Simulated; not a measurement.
# How long are the bonds of Mg₀.₀₆₂Cd₀.₉₃₈Te?

A zinc-blende alloy, Mg₀.₀₆₂Cd₀.₉₃₈Te, in a cell of 64 atoms, relaxed to a mean lattice constant of 6.611 Å. Computed with PBE (a plane-wave cutoff of 420 eV and 2 × 2 × 2 k-points). The mixed sites were filled at random, and cell and atoms were relaxed.

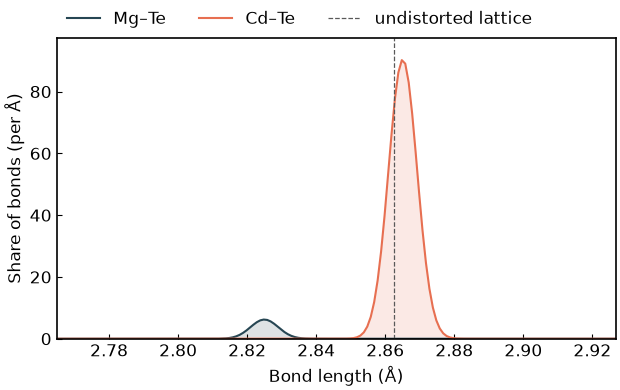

Mg–Te bonds average 2.825 Å and Cd–Te bonds 2.865 Å. On the undistorted lattice of this size all of them would measure 2.863 Å (dashed). X-ray diffraction sees that mean lattice; the bonds keep much of their own lengths by bending the angles. The curves are smoothed by 0.004 Å.

Cost of the run (cell relaxation, PBE, MgCd15Te16, 64 atoms, k-mesh 2×2×2, cutoff 420 eV): 11 s of wall time on 1 × NVIDIA GB200 with 32 threads of Arm Neoverse V2, shared host.
